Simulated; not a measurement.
## Predicting a coupling of CaMn2As2 from a short series in isotropic strain

How does one exchange coupling of CaMn2As2 follow strain? One row of the series is withheld as a test of the fit.

Calculated with an electronic-structure code; PBEsol; plane-wave spin-polarised DFT, collinear, PAW, exchange couplings from one run's states; PAW set soft_1.

In doubt: couplings from runs with rigid moments are approximate, which bears on exchange couplings and what follows from them.

**1. The starting structure**

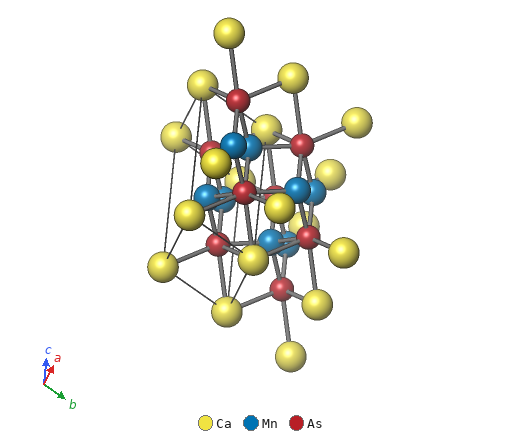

The cell as given, from a free direction (calcium yellow, manganese blue, arsenic red). 2×2×1 cells are drawn. Bonds to atoms that aren't drawn are left out. Some periodic images of atoms are drawn too.

**2. The reference run**

Contents of input.yaml:

```yaml
crystal:
  lattice:
    - [4.0003377127, 0.0, 0.0]
    - [-2.0001688564, 3.4643940829, 0.0]
    - [0.0, 0.0, 6.995535]
  atoms:
    - { symbol: Ca, position: [0.0, 0.0, 0.0] }
    - { symbol: Mn, position: [0.33333333, 0.66666667, 0.615869], spin: 3.1 }
    - { symbol: Mn, position: [0.66666667, 0.33333333, 0.384131], spin: -3.1 }
    - { symbol: As, position: [0.66666667, 0.33333333, 0.729099] }
    - { symbol: As, position: [0.33333333, 0.66666667, 0.270901] }
magnetization:
  spin_polarized: true
kpoints:
  mp_grid: { grid: [12, 12, 6] }
  band_path:
    path:
      - [0.0, 0.0, 0.0]
      - [0.5, 0.0, 0.0]
      - [0.3333333333, 0.3333333333, 0.0]
      - [0.0, 0.0, 0.0]
      - [0.0, 0.0, 0.5]
      - [0.5, 0.0, 0.5]
      - [0.3333333333, 0.3333333333, 0.5]
    npoints: 11
hamiltonian:
  xc: pbesol
  pseudopotentials: { kind: paw, paw: { folder: soft_1 }, xc_functional: pbe }
scf:
  occupations: { method: fermi_dirac, width: 0.1 }
  lower_state_search: "off"
output:
  write_bands: true
  eigenstates:
    nscf_kmesh: { grid: [12, 12, 6] }
    top_band: c70
    exchange_couplings: { magnetic: [{ species: Mn }], moments: rigid }
checkpoint:
  read: ground.run
```

Launch:

```
$ dft run input.yaml --threads 4 --pin off --max-ram 8192MiB --backend cpu --events-out ev --progress --plain --runs-dir out
```

Numbers of over 12 decimals in the logs are rounded to 6 here.

Output:

```text
[...]
k-point 0 ↑: bands = [... 31 lower, 9.2173, 10.5664, 11.3965, 11.3965, 12.2427, 12.2427, 12.8158, 13.3533, ... 7 higher]
  k-point 1 ↑: bands = [... 31 lower, 9.2468, 10.4253, 11.3562, 11.3562, 12.2462, 12.2462, 12.4836, 13.7651, ... 7 higher]
  k-point 2 ↑: bands = [... 31 lower, 9.3078, 10.1538, 11.2733, 11.2733, 12.2604, 12.2604, 12.2651, 13.6279, ... 7 higher]
  k-point 99 ↓: bands = [... 31 lower, 8.9141, 9.1591, 9.6541, 9.7402, 11.2979, 11.6418, 11.9967, 12.6152, ... 7 higher]
[key lines of the parts left out:]
SCF converged after 3 iterations
Magnetization: -0.0000 μB (35.0000 up, 35.0000 down)
Free energy (F): -19159.887906 eV
Fermi energy:    11.058666 eV
```

Run time: 74 s. Hardware: 4 threads of Intel Xeon Platinum 8223CL at 3.00GHz (Skylake/Cascade Lake), shared host; peak memory 1.4 GiB; 4.8 min of CPU time.

The state is antiferromagnetic, the couplings are taken by the formula for rigid moments, and E = −Σ J_ij e_i·e_j over ordered pairs of unit vectors. The series follows the Mn–Mn pairs at 2.82 Å that are the strongest in this run. The other runs scale the cell and the atoms with it by 1 + ε, without relaxing, and converge the same order anew.

**3. The series**

| strain ε (%) | J (meV) | mean-field temperature (K) | largest moment (μB) | cheapest rotation on the mesh | gap |
| --- | --- | --- | --- | --- | --- |
| -4 | -19.17 | 322 | 2.47 | not negative | none |
| -2 | -30.91 | 504 | 2.82 | not negative | none |
| -1 | ? | ? | ? | ? | ? |
| 0 | -38.04 | 603 | 3.11 | not negative | none |
| +1 | -40.23 | 625 | 3.23 | not negative | none |
| +2 | -41.53 | 631 | 3.35 | not negative | none |
| +4 | -42.98 | 625 | 3.55 | not negative | none |

The cheapest rotation is the lowest energy of a small turn of the moments; a negative one marks a state that is not the lowest by its couplings. Wanted: J at strain ε = -1 %.

**4. The fit**

J is a net of several terms, and no law is assured; as a first guess try a power of the distance, |J| ∝ d^(−n), a straight line of ln|J| against ln(1 + ε): ln|J| = a + b ln(1 + ε), with n = −b.

| x = ln(1 + ε) | y = ln\|J\| | x − x̄ | y − ȳ | fit |
| --- | --- | --- | --- | --- |
| -0.04082 | 2.953 | -0.0421 | -0.581 | 3.121 |
| -0.02020 | 3.431 | -0.0215 | -0.103 | 3.323 |
| 0 | 3.639 | -0.00132 | 0.105 | 3.521 |
| 0.009950 | 3.695 | 0.00863 | 0.160 | 3.619 |
| 0.01980 | 3.726 | 0.0185 | 0.192 | 3.715 |
| 0.03922 | 3.761 | 0.0379 | 0.227 | 3.905 |

With x̄ = 0.001325 and ȳ = 3.534, least squares gives b = Σ(x − x̄)(y − ȳ)/Σ(x − x̄)² = 9.792 and a = ȳ − b x̄ = 3.521. At x = -0.01005 the line gives y = 3.423, so J = -30.7 meV.

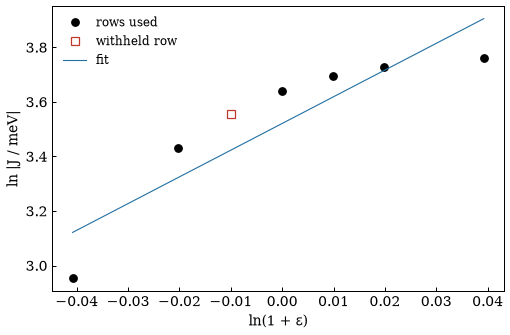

The straight-line fit, with the withheld run beside it.

**5. Summary of results**

```
J predicted by the fit                     : -30.7 meV
J of the withheld run                      : -35.0 meV
mean-field temperature of the withheld run : 563 K
largest moment of the withheld run         : 2.97 μB
its cheapest rotation and gap              : not negative, none
```

The fit predicts -30.7 meV, and the withheld run gave -35.0 meV: a miss of 12 %. The line holds the rows used within 19 % of J, so the simple law is only rough over this range. No exponent is read from so poor a fit. At constrained moments the reference run gives -35.7 meV for these pairs.

Caveats: Computed site moments are counted inside spheres whose size follows the cell. Couplings at rigid moments can miss size and sign. Atoms were strained with the cell and not relaxed. Temperatures are mean-field values for classical spins, which lie above the model's own transition. Against total energies, these couplings put the other orders at 23 meV («antiferro q=(0,1/2,1/2) +−−+», self-consistent 72), 27 meV («antiferro q=(0,1/2,0) +−−+», self-consistent 80), 98 meV («antiferro q=(0,1/2,1/2) +−+−», self-consistent 138) and 248 meV («ferro ++», self-consistent 184) a magnetic atom above «antiferro +−» (free energies at a smearing of 0.1 eV; pairs out to 11.7 Å, the last 1 Å of which moves the sums by up to 1.4 meV; q in fractions of the reciprocal vectors of the smallest cell). The cell is a computed entry of a database, at its computed volume; whether it is the phase that this substance takes at low temperature was not checked, so the results belong to this structure alone. Left out of this account: 1 Monte Carlo run that failed a check (kept pairs that miss the full mean field or do not join the spins in all directions, a cold end out of equilibrium, or a doubtful anisotropy). The program's own search for lower states was off in the run that this rests on.

[Logs and program files are shortened in this print: banners, set-up blocks, solver, clock and traceback lines can be left out without a mark of their own.]

[Logs are printed without paths, hosts, clocks, repeated set-up lines and the standing remarks that a program may print on its own settings, such as how far it seeks lower states.]

[Hosts, paths, dates, database ids (printed as entryN), source tags and the programs' standing remarks are cut or masked in the printed files.]

[Where a cell is said to come from a database of computed structures, the database is the Materials Project.]
